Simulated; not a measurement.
## Molecular dynamics, with input and output: C3H9MoNOS2

- system: C3H9MoNOS2, SMILES C[O][Mo](=[S])(=[S])[N](C)C
- method: RKS revPBE/def2-SVP

The geometry comes from this level: PBE0-D4/def2-TZVP.

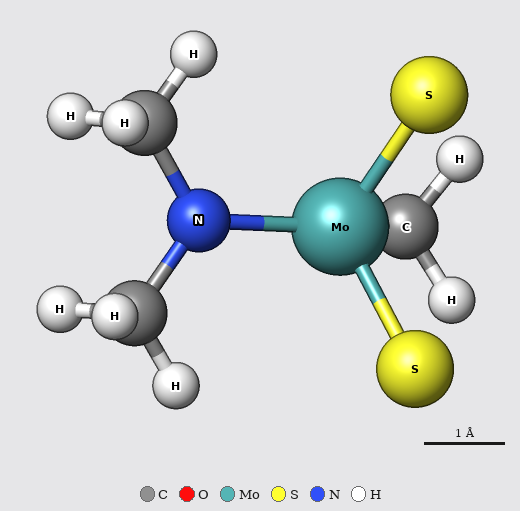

**Figure 1.** The structure as given in the input (ball-and-stick view, seen at a tilt). Sticks mark near contacts. Bond lengths as drawn: C–H 1.09 to 1.10 Å, C–N 1.45 Å, C–O 1.41 Å, Mo–N 1.91 Å, Mo–O 1.86 Å and Mo–S 2.11 Å.

Input file
```yaml
crystal:
  periodic: [false, false, false]
  atoms:
    - {symbol: C, position_ang: [-0.860035, -1.884671, -2.498091]}
    - {symbol: O, position_ang: [-0.359733, -1.198129, -1.378671]}
    - {symbol: Mo, position_ang: [-0.828092, 0.374000, -0.508277]}
    - {symbol: S, position_ang: [-2.806578, 0.201140, 0.210260]}
    - {symbol: S, position_ang: [-0.688617, 1.979314, -1.873869]}
    - {symbol: N, position_ang: [0.398046, 0.611752, 0.940892]}
    - {symbol: C, position_ang: [0.167206, 0.133186, 2.293621]}
    - {symbol: C, position_ang: [1.646747, 1.347917, 0.834770]}
    - {symbol: H, position_ang: [-1.901612, -2.178747, -2.332461]}
    - {symbol: H, position_ang: [-0.253091, -2.779933, -2.653918]}
    - {symbol: H, position_ang: [-0.806660, -1.252005, -3.390161]}
    - {symbol: H, position_ang: [-0.770412, -0.414296, 2.357995]}
    - {symbol: H, position_ang: [0.984891, -0.530860, 2.598138]}
    - {symbol: H, position_ang: [0.131733, 0.977151, 2.993510]}
    - {symbol: H, position_ang: [1.805950, 1.700134, -0.181995]}
    - {symbol: H, position_ang: [2.485319, 0.701156, 1.118959]}
    - {symbol: H, position_ang: [1.635735, 2.212691, 1.509600]}
basis:
  gaussian: {orbitals: def2-SVP}
hamiltonian: {xc: {name: revPBE}}
md: {timestep: 2 fs, n_steps: 20, ensemble: nve, temperature: 1500, initial_velocities: maxwell_boltzmann, seed: 360}
```

Run on 4 CPU threads, shared host.

Command:
```bash
dft run in.yaml --threads 4 --pin off --events-out ev --progress --plain --max-ram 41984MiB --backend cuda --devices 0, --max-vram 37GiB
```

The program's output
```
Functional definition: revPBE
  name "revPBE"
  cite "Zhang & Yang, Phys. Rev. Lett. 80, 890 (1998) doi:10.1103/PhysRevLett.80.890"
  cite "Perdew, Burke & Ernzerhof, Phys. Rev. Lett. 77, 3865 (1996) doi:10.1103/PhysRevLett.77.3865"
  parameter kappa = 1.245
  parameter beta = 0.06672455060314922
  exchange = pbe_x(kappa = kappa, mu = beta*pi^2/3)
  correlation = pbe_c(beta = beta)
2024 factors; their error is unknown
mean field evaluation 1: about -30293.1565 eV, gradient 8.1e1 eV
mean field evaluation 2: about -30138.9911 eV, gradient 2.5e2 eV
mean field evaluation 4: about -30285.2348 eV, gradient 1.0e2 eV
mean field evaluation 8: about -30309.4869 eV, gradient 2.3e0 eV
mean field evaluation 16: about -30309.3910 eV, gradient 4.7e-2 eV
mean field -30309.39098324 eV, -1113.8495741909 hartree, gradient 2.8e-5 eV, S^2 0.000000; 0 other end points of the search recorded, 0 dependent functions left out
the calculation of the forces begins
reference -30309.39106668 eV, -1113.8495772574 hartree; 44, 44 occupied and 138, 138 virtual orbitals, 2024 factors
md step     0: t =     0.00 fs  T =  1500.0 K  F+E_penalty+E_count = -30309.39098324 eV  E_kin = 2.908350 eV  conserved = -30306.48263326 eV  (36 SCF iters)
these checks for a lower state are left out or cut short: starts, cluster_reference, orbital_swaps, neighbouring_geometries, increment
2024 factors; their error is unknown
mean field -30308.72219339 eV, -1113.8249966173 hartree, gradient 8.2e-6 eV, S^2 0.000000; 0 other end points of the search recorded, 0 dependent functions left out
[... from here on the field's lines of each further geometry are left out, up to the last ...]
md step     1: t =     2.00 fs  T =  1247.2 K  F+E_penalty+E_count = -30308.72219339 eV  E_kin = 2.418252 eV  conserved = -30306.30394122 eV  (36 SCF iters)
md step     2: t =     4.00 fs  T =  1001.7 K  F+E_penalty+E_count = -30308.32615557 eV  E_kin = 1.942230 eV  conserved = -30306.38392553 eV  (36 SCF iters)
md step     3: t =     6.00 fs  T =   762.7 K  F+E_penalty+E_count = -30307.79356618 eV  E_kin = 1.478738 eV  conserved = -30306.31482840 eV  (38 SCF iters)
md step     4: t =     8.00 fs  T =   819.5 K  F+E_penalty+E_count = -30307.89214254 eV  E_kin = 1.588844 eV  conserved = -30306.30329896 eV  (38 SCF iters)
md step     5: t =    10.00 fs  T =  1167.1 K  F+E_penalty+E_count = -30308.70013657 eV  E_kin = 2.262976 eV  conserved = -30306.43716062 eV  (37 SCF iters)
md step     6: t =    12.00 fs  T =  1156.4 K  F+E_penalty+E_count = -30308.60020389 eV  E_kin = 2.242134 eV  conserved = -30306.35806961 eV  (37 SCF iters)
md step     7: t =    14.00 fs  T =   996.6 K  F+E_penalty+E_count = -30308.33699952 eV  E_kin = 1.932305 eV  conserved = -30306.40469403 eV  (38 SCF iters)
md step     8: t =    16.00 fs  T =   740.3 K  F+E_penalty+E_count = -30307.79363454 eV  E_kin = 1.435396 eV  conserved = -30306.35823881 eV  (38 SCF iters)
md step     9: t =    18.00 fs  T =   502.0 K  F+E_penalty+E_count = -30307.29196529 eV  E_kin = 0.973237 eV  conserved = -30306.31872857 eV  (39 SCF iters)
md step    10: t =    20.00 fs  T =   585.5 K  F+E_penalty+E_count = -30307.49571731 eV  E_kin = 1.135256 eV  conserved = -30306.36046152 eV  (38 SCF iters)
md step    11: t =    22.00 fs  T =   672.8 K  F+E_penalty+E_count = -30307.70321010 eV  E_kin = 1.304523 eV  conserved = -30306.39868664 eV  (38 SCF iters)
md step    12: t =    24.00 fs  T =   658.5 K  F+E_penalty+E_count = -30307.62610905 eV  E_kin = 1.276860 eV  conserved = -30306.34924895 eV  (40 SCF iters)
md step    13: t =    26.00 fs  T =   651.0 K  F+E_penalty+E_count = -30307.65850130 eV  E_kin = 1.262220 eV  conserved = -30306.39628168 eV  (38 SCF iters)
md step    14: t =    28.00 fs  T =   471.8 K  F+E_penalty+E_count = -30307.23761481 eV  E_kin = 0.914830 eV  conserved = -30306.32278501 eV  (38 SCF iters)
md step    15: t =    30.00 fs  T =   552.3 K  F+E_penalty+E_count = -30307.40734341 eV  E_kin = 1.070864 eV  conserved = -30306.33647956 eV  (38 SCF iters)
md step    16: t =    32.00 fs  T =   757.6 K  F+E_penalty+E_count = -30307.87114813 eV  E_kin = 1.468916 eV  conserved = -30306.40223261 eV  (39 SCF iters)
md step    17: t =    34.00 fs  T =   858.9 K  F+E_penalty+E_count = -30307.99902695 eV  E_kin = 1.665266 eV  conserved = -30306.33376136 eV  (39 SCF iters)
md step    18: t =    36.00 fs  T =   982.0 K  F+E_penalty+E_count = -30308.34286098 eV  E_kin = 1.903911 eV  conserved = -30306.43895018 eV  (37 SCF iters)
md step    19: t =    38.00 fs  T =   780.6 K  F+E_penalty+E_count = -30307.86747419 eV  E_kin = 1.513419 eV  conserved = -30306.35405521 eV  (25 SCF iters)
the calculation of the forces begins
reference -30307.54349743 eV, -1113.7816803398 hartree; 44, 44 occupied and 138, 138 virtual orbitals, 2024 factors
2024 factors; their error is unknown
mean field -30307.54341314 eV, -1113.7816772421 hartree, gradient 3.2e-5 eV, S^2 0.000000; 1 other end points of the search recorded, 0 dependent functions left out
the calculation of the forces begins
reference -30307.54349743 eV, -1113.7816803398 hartree; 44, 44 occupied and 138, 138 virtual orbitals, 2024 factors
md step    20: t =    40.00 fs  T =   626.6 K  F+E_penalty+E_count = -30307.54341314 eV  E_kin = 1.214915 eV  conserved = -30306.32849825 eV  (25 SCF iters)
```

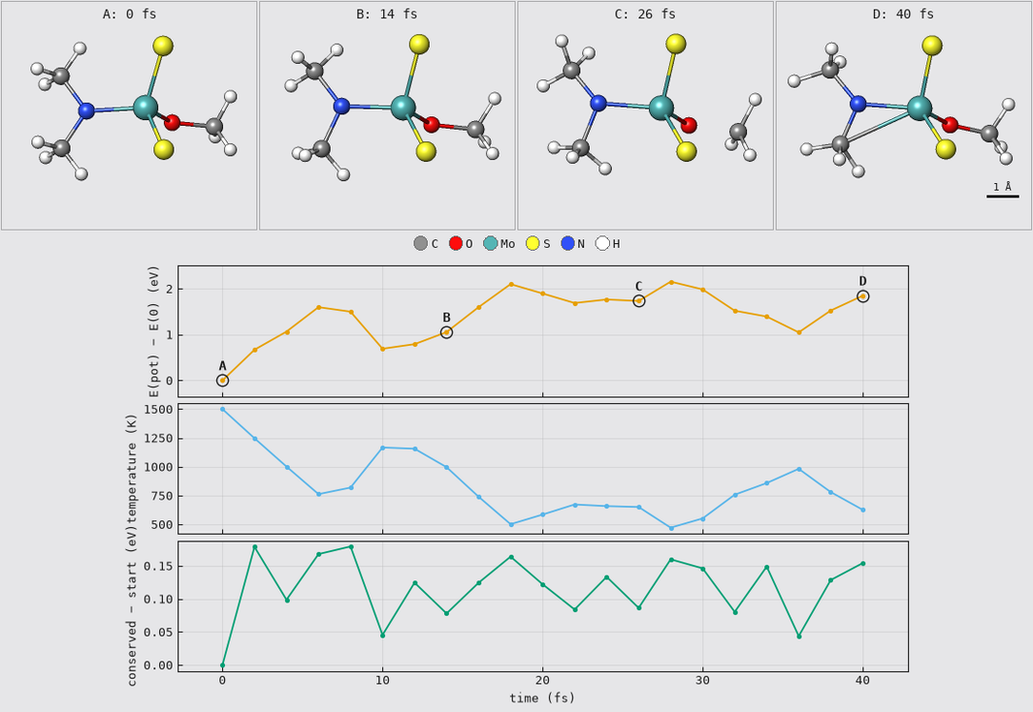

**Figure 2.** Frames of the molecular dynamics (ball-and-stick, seen at a tilt) above the curves, on which the letters mark them. The trajectory kept here has 21 frames over 40 fs. The temperature starts at 1500 K, ranges from 472 to 1500 K and averages 691 K over the second half. The potential energy ends 1.848 eV above its first value. The conserved quantity stays within 0.18 eV. After an unweighted best fit of the last frame on the first, the root-mean-square displacement is 0.63 Å, and H13 has moved furthest (1.25 Å).

```
Total energy: -30307.54349743 eV, -1113.7816803398 hartree
Atom 0 at    -0.717104    -1.781904    -2.671086 Å, force    -2.614248     1.337890    -3.988479 eV/Å
Atom 1 at    -0.365483    -1.195210    -1.524857 Å, force     1.355423     0.555426     2.246979 eV/Å
Atom 2 at    -0.785459     0.358608    -0.505908 Å, force    -0.977457     0.294913    -0.099434 eV/Å
Atom 3 at    -2.747889     0.337216     0.350545 Å, force     0.017035    -0.339261    -0.251122 eV/Å
Atom 4 at    -0.814715     1.933432    -2.037624 Å, force     0.396515    -0.437479     0.939104 eV/Å
Atom 5 at     0.259456     0.633114     1.148770 Å, force     0.369519    -1.051903    -0.208761 eV/Å
Atom 6 at     0.115271     0.099572     2.546000 Å, force     0.940399     3.466363     0.043090 eV/Å
Atom 7 at     1.536903     1.118918     0.821169 Å, force     3.396626     3.690541    -2.376348 eV/Å
Atom 8 at    -1.749266    -2.194243    -2.595578 Å, force    -0.427944     0.407693    -0.114131 eV/Å
Atom 9 at    -0.264802    -2.610784    -3.182051 Å, force     2.070016    -1.417017     0.714555 eV/Å
Atom 10 at    -0.668486    -1.035774    -3.611492 Å, force    -0.486484    -0.663977     1.623340 eV/Å
Atom 11 at     0.111928    -0.987284     2.497501 Å, force    -0.521876    -0.563532     0.653200 eV/Å
Atom 12 at     0.993631     0.542779     3.240583 Å, force    -1.332937    -1.194386    -1.462344 eV/Å
Atom 13 at    -0.743187     0.748383     2.866805 Å, force    -0.346528    -1.482077     0.604650 eV/Å
Atom 14 at     2.073982     0.692966    -0.127576 Å, force    -0.820472     0.049065     1.091505 eV/Å
Atom 15 at     2.368279     1.125609     1.600165 Å, force    -0.930734    -0.453728    -0.157130 eV/Å
Atom 16 at     1.517253     2.311665     0.500058 Å, force    -0.086853    -2.198529     0.741325 eV/Å
Dipole moment:     0.557434    -0.414402     0.404809 e Å
```

Trajectory as extended XYZ (Å, eV, eV/Å), 6 of the 21 frames kept, from step=0 to step=20
```
17
Properties=species:S:1:pos:R:3:forces:R:3 step=0 time_fs=0.0 energy=-30309.39098 temperature=1500.0
C    -0.8600   -1.8847   -2.4981    0.0923   0.0918   0.1780
O    -0.3597   -1.1981   -1.3787    0.3248  -0.3551   0.0309
Mo   -0.8281    0.3740   -0.5083    0.3525  -0.1616   0.2231
S    -2.8066    0.2011    0.2103   -1.0766  -0.0868   0.3547
S    -0.6886    1.9793   -1.8739    0.0452   0.8552  -0.7472
N     0.3980    0.6118    0.9409    0.1748   0.0467   0.2187
C     0.1672    0.1332    2.2936   -0.0631  -0.0052  -0.1835
C     1.6467    1.3479    0.8348   -0.1498  -0.0763  -0.1000
H    -1.9016   -2.1787   -2.3325   -0.5749  -0.2007   0.0370
H    -0.2531   -2.7799   -2.6539    0.3099  -0.5284  -0.1416
H    -0.8067   -1.2520   -3.3902    0.0142   0.2976  -0.5315
H    -0.7704   -0.4143    2.3580   -0.4930  -0.3076   0.0813
H     0.9849   -0.5309    2.5981    0.4068  -0.3606   0.2149
H     0.1317    0.9772    2.9935   -0.0272   0.4101   0.4177
H     1.8059    1.7001   -0.1820    0.1309   0.2045  -0.5337
H     2.4853    0.7012    1.1190    0.4832  -0.2978   0.1399
H     1.6357    2.2127    1.5096    0.0501   0.4740   0.3412
17
Properties=species:S:1:pos:R:3:forces:R:3 step=4 time_fs=8.0 energy=-30307.89214 temperature=819.5
C    -0.8083   -1.9005   -2.5577   -3.3921   3.5902  -1.5335
O    -0.3396   -1.2848   -1.4683    1.7725   2.8858   4.3344
Mo   -0.8133    0.3643   -0.4981    0.1869  -0.3497  -1.2969
S    -2.8218    0.2355    0.2554    0.1264  -0.1046  -0.1566
S    -0.7180    2.0247   -1.9619   -0.0215  -1.0316   0.8975
N     0.3534    0.6936    1.0150   -0.6424  -2.4315   1.4443
C     0.1622    0.0732    2.4051    1.4730   1.4216   0.8932
C     1.6554    1.2995    0.8124   -0.5190   2.2522  -0.4569
H    -1.8850   -1.9981   -2.3103   -0.4636  -1.2839  -0.6470
H    -0.2806   -2.7854   -2.7585    0.9724  -1.8155  -0.9900
H    -0.8989   -1.0198   -3.3284    0.6078  -1.8336  -0.2695
H    -0.6608   -0.5852    2.6467   -0.6516  -1.2812  -1.2482
H     1.1470   -0.4058    2.8668   -1.5229   0.9189  -1.0657
H    -0.2264    0.8587    3.1176    0.9511   0.4100  -0.2190
H     1.7604    1.3836   -0.3403    0.4409   0.2154   1.5473
H     2.4794    0.6731    1.2675   -0.3304   0.5893  -0.2476
H     1.5347    2.4191    1.2959    1.0125  -2.1517  -0.9857
17
Properties=species:S:1:pos:R:3:forces:R:3 step=8 time_fs=16.0 energy=-30307.79364 temperature=740.3
C    -0.8590   -1.8749   -2.6658    0.3313  -1.3343  -1.3832
O    -0.2721   -1.2848   -1.4333   -1.3796   0.0111  -1.4404
Mo   -0.7978    0.3534   -0.4950   -0.7546   1.1477  -0.7615
S    -2.8350    0.2677    0.2976    1.1008  -0.1843  -0.5811
S    -0.7475    2.0521   -2.0335    0.0957  -1.8172   1.8433
N     0.2886    0.6866    1.1356    1.2087  -0.0914  -1.3610
C     0.1314    0.0648    2.5234    1.8280   0.7402  -1.4192
C     1.6347    1.2832    0.7832    0.9447   0.9436  -0.0937
H    -1.9184   -2.3599   -2.5899    1.0471   1.4343   0.4140
H    -0.3134   -2.8113   -3.0677    0.2709   0.6749   1.3878
H    -0.7266   -1.3003   -3.6805   -0.5760   0.3040   1.8997
H    -0.4144   -0.9174    2.3129    0.0536   1.1875   1.1370
H     1.2243   -0.1593    2.8796   -1.5526   0.0101  -0.3564
H    -0.2311    0.9174    3.1908   -0.4255  -1.3383  -0.2099
H     1.9843    1.1720   -0.3093   -0.8732  -0.1894   0.9791
H     2.4504    0.8034    1.3795   -0.2735  -0.2456  -0.0450
H     1.8391    2.4209    0.9748   -1.0458  -1.2528  -0.0093
17
Properties=species:S:1:pos:R:3:forces:R:3 step=12 time_fs=24.0 energy=-30307.62611 temperature=658.5
C    -0.8753   -1.8873   -2.7866    2.3012  -1.6018   3.1672
O    -0.2481   -1.2698   -1.4290   -1.9427   0.5002  -1.3319
Mo   -0.7867    0.3489   -0.4968   -1.0458   1.1789  -0.1742
S    -2.8282    0.2963    0.3290    1.3145  -0.2754  -0.7835
S    -0.7749    2.0456   -2.0709    0.2350  -1.8917   1.9892
N     0.2656    0.6698    1.2011    0.5639   0.8027  -2.3416
C     0.1441    0.1038    2.5545   -2.1989  -1.5012  -1.4672
C     1.6309    1.2659    0.7758   -1.6795  -4.2117   1.4479
H    -1.9336   -2.2812   -2.6349    0.9495   0.5047   0.0784
H    -0.0762   -2.7519   -2.8498   -1.6690   1.1588  -0.4855
H    -0.7694   -1.1718   -3.5936    0.0097   0.6317  -0.4371
H    -0.2593   -0.9691    2.3989    0.2376   1.1336   0.5406
H     1.1257   -0.0286    2.9165    1.8095  -0.0956   1.0592
H    -0.5177    0.6002    3.3227    0.2946   0.2019  -0.6703
H     1.9056    0.8724   -0.1889    0.2269  -0.2095  -1.1041
H     2.3421    0.8223    1.4729    0.6980  -0.0407   0.3892
H     1.7022    2.2826    0.7840   -0.1045   3.7150   0.1233
17
Properties=species:S:1:pos:R:3:forces:R:3 step=16 time_fs=32.0 energy=-30307.87115 temperature=757.6
C    -0.8050   -1.8686   -2.7870    2.3023  -0.1209   4.1314
O    -0.2936   -1.2387   -1.4737   -0.7539   0.3524  -0.1786
Mo   -0.7823    0.3516   -0.5004   -1.2010   0.6330  -0.3373
S    -2.7969    0.3197    0.3459    0.9562  -0.3107  -0.6508
S    -0.7980    2.0033   -2.0705    0.3314  -1.4726   1.7279
N     0.2706    0.6762    1.1779   -0.5895  -1.3500   0.1103
C     0.1519    0.1121    2.5511   -1.2561  -0.5389  -0.8753
C     1.5843    1.1880    0.8067   -0.1909   0.4292   0.3717
H    -1.8179   -2.0700   -2.5710   -1.7931  -1.2285   0.2108
H    -0.0942   -2.7284   -2.9007   -0.6693   0.4302  -0.6801
H    -0.8288   -1.0354   -3.4040    0.5906   1.6721  -2.5049
H    -0.1624   -0.9409    2.6575    0.3277  -0.7753  -1.0057
H     1.0613    0.1530    3.1222    1.0849   0.5211   0.4136
H    -0.6839    0.4636    3.1523   -0.4922   1.4339   0.2614
H     1.8192    0.6930   -0.1395    0.8850   0.1501  -0.6098
H     2.3741    0.9255    1.5665   -0.3040   0.2785  -0.4274
H     1.4494    2.2859    0.6500    0.7718  -0.1035   0.0430
17
Properties=species:S:1:pos:R:3:forces:R:3 step=20 time_fs=40.0 energy=-30307.54341 temperature=626.6
C    -0.7171   -1.7819   -2.6711   -2.6142   1.3379  -3.9885
O    -0.3655   -1.1952   -1.5249    1.3554   0.5554   2.2470
Mo   -0.7855    0.3586   -0.5059   -0.9775   0.2949  -0.0994
S    -2.7479    0.3372    0.3505    0.0170  -0.3393  -0.2511
S    -0.8147    1.9334   -2.0376    0.3965  -0.4375   0.9391
N     0.2595    0.6331    1.1488    0.3695  -1.0519  -0.2088
C     0.1153    0.0996    2.5460    0.9404   3.4664   0.0431
C     1.5369    1.1189    0.8212    3.3966   3.6905  -2.3763
H    -1.7493   -2.1942   -2.5956   -0.4279   0.4077  -0.1141
H    -0.2648   -2.6108   -3.1821    2.0700  -1.4170   0.7146
H    -0.6685   -1.0358   -3.6115   -0.4865  -0.6640   1.6233
H     0.1119   -0.9873    2.4975   -0.5219  -0.5635   0.6532
H     0.9936    0.5428    3.2406   -1.3329  -1.1944  -1.4623
H    -0.7432    0.7484    2.8668   -0.3465  -1.4821   0.6047
H     2.0740    0.6930   -0.1276   -0.8205   0.0491   1.0915
H     2.3683    1.1256    1.6002   -0.9307  -0.4537  -0.1571
H     1.5173    2.3117    0.5001   -0.0869  -2.1985   0.7413
```

Summary

| quantity | value |
| --- | --- |
| outcome | finished |
| mean temperature over the second half | 691 K |
| trajectory | 20 steps, 40 fs |
| ensemble | nve |
| temperature in the input | 1500 K |
| time step | 2 fs |
| potential energy (last step) | −30307.5435 eV |
| SCF solution under orbital rotations (last step) | stable |
| largest force (length of the vector) (last step) | 5.550 eV/Å |
| dipole moment (last step) | 3.86 D |
| wall time | 33 s (CPU time 49 s) |
| peak memory | 0.85 GiB |

Notes

So short a trajectory is not equilibrated.

Hardware: one NVIDIA H100 GPU, with 4 threads of AMD EPYC 7R13. The machine and GPU were shared with other jobs. The program was a development build.
